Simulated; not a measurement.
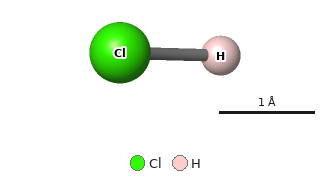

The structure as given in the input (ball-and-stick view, seen at a tilt).

Geometry relaxation, with input and output: HCl

HCl, computed with RKS PBE0-D4/def2-TZVP.

Figures and captions count atoms from 1; the log counts them from 0 in places.

**The input**
```yaml
crystal:
  periodic: [false, false, false]
  atoms:
    - {symbol: Cl, position_ang: [1.980973, 0.165001, -0.647297]}
    - {symbol: H, position_ang: [1.944077, 1.201586, 0.103650]}
basis:
  gaussian: {orbitals: def2-TZVP}
hamiltonian: {xc: pbe0, dispersion: d4}
relax: {f_tol: 0.005, max_steps: 200}
```

Launch command:
```bash
dft run in.yaml --threads 4 --pin off --events-out ev --progress --plain --max-ram 9574MiB
```

**What the program printed**
```
Functional definition: PBE0
  name "PBE0"
  cite "Adamo & Barone, J. Chem. Phys. 110, 6158 (1999) doi:10.1063/1.478522"
  cite "Perdew, Burke & Ernzerhof, Phys. Rev. Lett. 77, 3865 (1996) doi:10.1103/PhysRevLett.77.3865"
  parent pbe
  parameter a = 0.25
  parameter kappa = 0.804
  parameter beta = 0.06672455060314922
  exchange = (1 - a)*pbe_x(kappa = kappa, mu = beta*pi^2/3) + a*exact_x
  correlation = pbe_c(beta = beta)
312 factors; their error is unknown
mean field evaluation 1: about -12535.0601 eV, gradient 9.4e0 eV
mean field evaluation 2: about -12535.1418 eV, gradient 8.7e0 eV
mean field evaluation 4: about -12535.2778 eV, gradient 2.2e-1 eV
mean field evaluation 8: about -12535.3164 eV, gradient 5.6e-4 eV
mean field -12535.31641185 eV, -460.6643813930 hartree, gradient 4.2e-5 eV, S^2 0.000000; 0 other end points of the search recorded, 0 dependent functions left out
the calculation of the forces begins
reference -12535.31642721 eV, -460.6643819572 hartree; 9, 9 occupied and 34, 34 virtual orbitals, 312 factors
relax step   1: F+E_penalty+E_count = -12535.32099109 eV  Δ(F+E_penalty+E_count) = +0.000e0 eV  max|allowed force component| = 4.367e-2 eV/Å  Δτ_max = 0.0000 Å  (20 SCF iters, accepted)
these checks for a lower state are left out or cut short: starts, cluster_reference, orbital_swaps, neighbouring_geometries, increment
312 factors; their error is unknown
mean field evaluation 16: about -12535.3165 eV, gradient 6.3e-5 eV
mean field -12535.31645039 eV, -460.6643828091 hartree, gradient 6.3e-5 eV, S^2 0.000000; 0 other end points of the search recorded, 0 dependent functions left out
the calculation of the forces begins
reference -12535.31646574 eV, -460.6643833732 hartree; 9, 9 occupied and 34, 34 virtual orbitals, 312 factors
relax step   2: F+E_penalty+E_count = -12535.32102884 eV  Δ(F+E_penalty+E_count) = -3.775e-5 eV  max|allowed force component| = 1.779e-2 eV/Å  Δτ_max = 0.0005 Å  (17 SCF iters, accepted)
these checks for a lower state are left out or cut short: starts, cluster_reference, orbital_swaps, neighbouring_geometries, increment
312 factors; their error is unknown
mean field -12535.31645841 eV, -460.6643831038 hartree, gradient 4.3e-5 eV, S^2 0.000000; 0 other end points of the search recorded, 0 dependent functions left out
the calculation of the forces begins
reference -12535.31647375 eV, -460.6643836677 hartree; 9, 9 occupied and 34, 34 virtual orbitals, 312 factors
relax step   3: F+E_penalty+E_count = -12535.32103631 eV  Δ(F+E_penalty+E_count) = -7.477e-6 eV  max|allowed force component| = 5.187e-5 eV/Å  Δτ_max = 0.0003 Å  (16 SCF iters, accepted)
312 factors; their error is unknown
mean field evaluation 32: about -12535.3165 eV, gradient 5.6e-4 eV
```

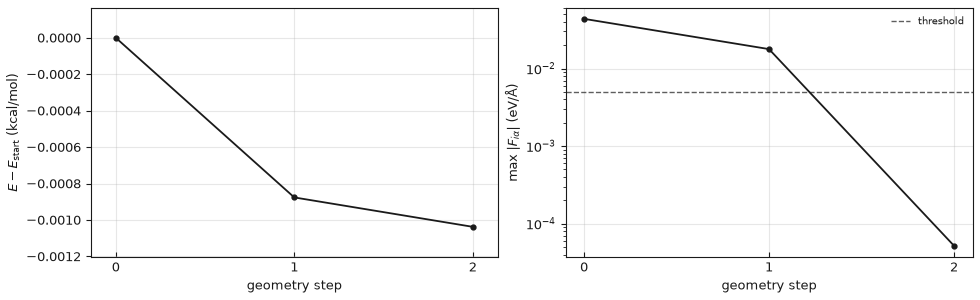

Progress of the relaxation, step by step (the first geometry is step 0 here and step 1 in the log). After 2 geometry steps the energy has fallen by next to nothing (0.0 kcal/mol). Largest force component: 0.044 eV/Å at the start, under 0.0001 eV/Å at the end. No atom moves by more than 0.005 Å after the best rigid fit.

```
mean field -12535.31645841 eV, -460.6643831038 hartree, gradient 4.3e-5 eV, S^2 0.000000; 1 other end points of the search recorded, 0 dependent functions left out
the calculation of the forces begins
reference -12535.31647375 eV, -460.6643836677 hartree; 9, 9 occupied and 34, 34 virtual orbitals, 312 factors
Total energy: -12535.32105166 eV, -460.6645519027 hartree
Atom 0 at     1.980949     0.165679    -0.646806 Å, force     0.000002    -0.000052    -0.000038 eV/Å
Atom 1 at     1.944101     1.200908     0.103159 Å, force    -0.000002     0.000052     0.000038 eV/Å
Dipole moment:    -0.007567     0.212583     0.154004 e Å
```

**Trajectory as extended XYZ (Å, eV, eV/Å), 3 frames, from step=1 to step=3**
```
2
Properties=species:S:1:pos:R:3:forces:R:3 step=1 energy=-12535.32099
Cl    1.9810    0.1650   -0.6473   -0.0016   0.0437   0.0316
H     1.9441    1.2016    0.1037    0.0016  -0.0437  -0.0316
2
Properties=species:S:1:pos:R:3:forces:R:3 step=2 energy=-12535.32103
Cl    1.9810    0.1654   -0.6470   -0.0006   0.0178   0.0129
H     1.9441    1.2012    0.1034    0.0006  -0.0178  -0.0129
2
Properties=species:S:1:pos:R:3:forces:R:3 step=3 energy=-12535.32104
Cl    1.9809    0.1657   -0.6468    0.0000  -0.0001   0.0000
H     1.9441    1.2009    0.1032    0.0000   0.0001   0.0000
```

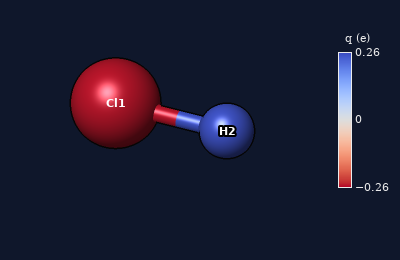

Mulliken charges, as the colour of each atom (ball-and-stick view, seen at a tilt; atoms are numbered from 1 in the order of the input). By element: Cl −0.25 and H +0.25 e.

**Summary**

```json
{"quantity": "outcome", "value": "converged"}
{"quantity": "total energy", "value": "−12535.3211 eV"}
{"quantity": "mean-field energy", "value": "−12535.3165 eV"}
{"quantity": "dispersion energy", "value": "−0.0046 eV"}
{"quantity": "SCF solution under orbital rotations", "value": "stable"}
{"quantity": "largest force (length of the vector) at the end", "value": "under 0.001 eV/Å"}
{"quantity": "dipole moment", "value": "1.26 D"}
{"quantity": "hardware", "value": "4 threads of Arm Neoverse V1, 23 GiB of memory available, shared host"}
{"quantity": "peak memory", "value": "0.4 GiB"}
```

Timing: the PBE0-D4/def2-TZVP relaxation behind this (2 atoms in its input) took 0.5 s of wall time on 4 threads of Arm Neoverse V1. The machine was shared, so the time is rough. The program was a development build.
